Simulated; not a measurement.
## Geometry relaxation of HBr

System: HBr.
Method: RKS PBE0-D4/def2-TZVP.

Figures and captions count atoms from 1; the log counts them from 0 in places.

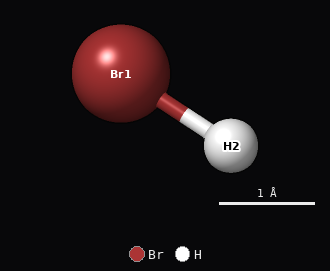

Fig. 1: The input geometry (ball-and-stick view, seen at an oblique angle; atoms are numbered from 1 in the order of the input). Bond lengths as drawn: Br–H 1.42 Å.

### Input
```yaml
crystal:
  periodic: [false, false, false]
  atoms:
    - {symbol: Br, position_ang: [2.160534, -0.360752, 1.926001]}
    - {symbol: H, position_ang: [1.339023, -1.410925, 1.429802]}
basis:
  gaussian: {orbitals: def2-TZVP}
hamiltonian: {xc: pbe0, dispersion: d4}
relax: {f_tol: 0.005, max_steps: 200}
```

Run on 4 threads of Arm Neoverse N1, 23 GiB of memory available, shared host.

Run as:
```bash
dft run in.yaml --threads 4 --pin off --events-out ev --progress --plain --max-ram 9574MiB
```

### The program's output
```
Functional definition: PBE0
  name "PBE0"
  cite "Adamo & Barone, J. Chem. Phys. 110, 6158 (1999) doi:10.1063/1.478522"
  cite "Perdew, Burke & Ernzerhof, Phys. Rev. Lett. 77, 3865 (1996) doi:10.1103/PhysRevLett.77.3865"
  parent pbe
  parameter a = 0.25
  parameter kappa = 0.804
  parameter beta = 0.06672455060314922
  exchange = (1 - a)*pbe_x(kappa = kappa, mu = beta*pi^2/3) + a*exact_x
  correlation = pbe_c(beta = beta)
457 factors; their error is unknown
mean field evaluation 1: about -70054.0303 eV, gradient 6.5e0 eV
mean field evaluation 2: about -70054.0966 eV, gradient 3.5e0 eV
mean field evaluation 4: about -70054.1322 eV, gradient 7.0e-2 eV
mean field evaluation 8: about -70054.5727 eV, gradient 7.6e-3 eV
mean field -70054.57272366 eV, -2574.4580628996 hartree, gradient 2.1e-5 eV, S^2 0.000000; 0 other end points of the search recorded, 0 dependent functions left out
the calculation of the forces begins
reference -70054.57274094 eV, -2574.4580635346 hartree; 18, 18 occupied and 36, 36 virtual orbitals, 457 factors
relax step   1: F+E_penalty+E_count = -70054.57824368 eV  Δ(F+E_penalty+E_count) = +0.000e0 eV  max|allowed force component| = 4.036e-2 eV/Å  Δτ_max = 0.0000 Å  (24 SCF iters, accepted)
these checks for a lower state are left out or cut short: starts, cluster_reference, orbital_swaps, neighbouring_geometries, increment
457 factors; their error is unknown
mean field evaluation 16: about -70054.1322 eV, gradient 1.2e-4 eV
mean field -70054.57278016 eV, -2574.4580649759 hartree, gradient 9.2e-6 eV, S^2 0.000000; 0 other end points of the search recorded, 0 dependent functions left out
the calculation of the forces begins
reference -70054.57279743 eV, -2574.4580656108 hartree; 18, 18 occupied and 36, 36 virtual orbitals, 457 factors
relax step   2: F+E_penalty+E_count = -70054.57829960 eV  Δ(F+E_penalty+E_count) = -5.592e-5 eV  max|allowed force component| = 7.291e-3 eV/Å  Δτ_max = 0.0009 Å  (29 SCF iters, accepted)
these checks for a lower state are left out or cut short: starts, cluster_reference, orbital_swaps, neighbouring_geometries, increment
457 factors; their error is unknown
mean field -70054.57278216 eV, -2574.4580650494 hartree, gradient 9.1e-6 eV, S^2 0.000000; 0 other end points of the search recorded, 0 dependent functions left out
the calculation of the forces begins
reference -70054.57279944 eV, -2574.4580656843 hartree; 18, 18 occupied and 36, 36 virtual orbitals, 457 factors
relax step   3: F+E_penalty+E_count = -70054.57830148 eV  Δ(F+E_penalty+E_count) = -1.875e-6 eV  max|allowed force component| = 1.354e-5 eV/Å  Δτ_max = 0.0002 Å  (29 SCF iters, accepted)
457 factors; their error is unknown
mean field evaluation 32: about -70054.1322 eV, gradient 1.2e-4 eV
```

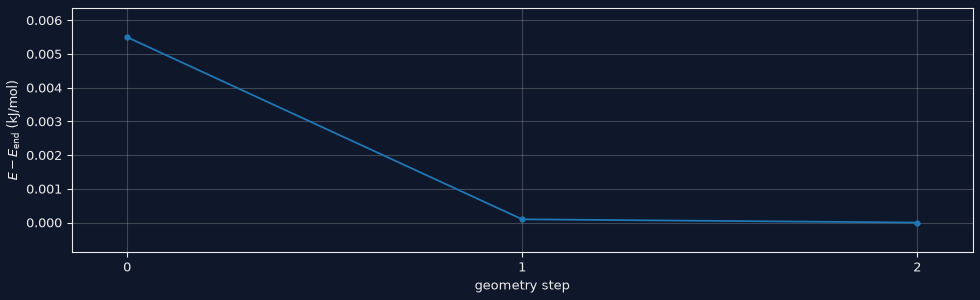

Fig. 2: Progress of the relaxation, step by step (the first geometry is step 0 here and step 1 in the log). Over 2 geometry steps the energy falls by 0.01 kJ/mol. Largest force component: 0.04 eV/Å at the start, under 0.0001 eV/Å at the end. The atoms keep their places after the best rigid fit (all moves are under 0.005 Å).

```
mean field -70054.57278216 eV, -2574.4580650494 hartree, gradient 9.1e-6 eV, S^2 0.000000; 1 other end points of the search recorded, 0 dependent functions left out
the calculation of the forces begins
reference -70054.57279943 eV, -2574.4580656843 hartree; 18, 18 occupied and 36, 36 virtual orbitals, 457 factors
Total energy: -70054.57831875 eV, -2574.4582685156 hartree
Atom 0 at     2.159924    -0.361531     1.925633 Å, force     0.000011     0.000014     0.000006 eV/Å
Atom 1 at     1.339633    -1.410146     1.430170 Å, force    -0.000011    -0.000014    -0.000006 eV/Å
Dipole moment:    -0.114530    -0.146409    -0.069177 e Å
```

### Trajectory as extended XYZ (Å, eV, eV/Å), 3 frames, from step=1 to step=3
```
2
Properties=species:S:1:pos:R:3:forces:R:3 step=1 energy=-70054.57824
Br    2.1605   -0.3608    1.9260   -0.0316  -0.0404  -0.0191
H     1.3390   -1.4109    1.4298    0.0316   0.0404   0.0191
2
Properties=species:S:1:pos:R:3:forces:R:3 step=2 energy=-70054.57830
Br    2.1600   -0.3614    1.9257   -0.0057  -0.0073  -0.0034
H     1.3395   -1.4103    1.4301    0.0057   0.0073   0.0034
2
Properties=species:S:1:pos:R:3:forces:R:3 step=3 energy=-70054.57830
Br    2.1599   -0.3615    1.9256    0.0000   0.0000   0.0000
H     1.3396   -1.4101    1.4302    0.0000   0.0000   0.0000
```

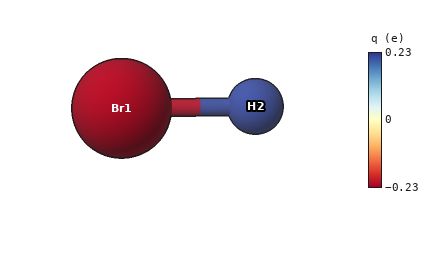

Fig. 3: Mulliken charges, as the colour of each atom (ball-and-stick view, seen on its broad side; atoms are numbered from 1 in the order of the input). By element: Br −0.22 and H +0.22 e.

### Summary

| quantity | value |
| --- | --- |
| outcome | converged |
| total energy | −70054.5783 eV |
| mean-field energy | −70054.5728 eV |
| dispersion energy | −0.0055 eV |
| SCF solution under orbital rotations | stable |
| largest force (length of the vector) at the end | under 0.001 eV/Å |
| dipole moment | 0.95 D |
| wall time | 1.4 s (CPU time 4.4 s) |
| peak memory | 0.45 GiB |
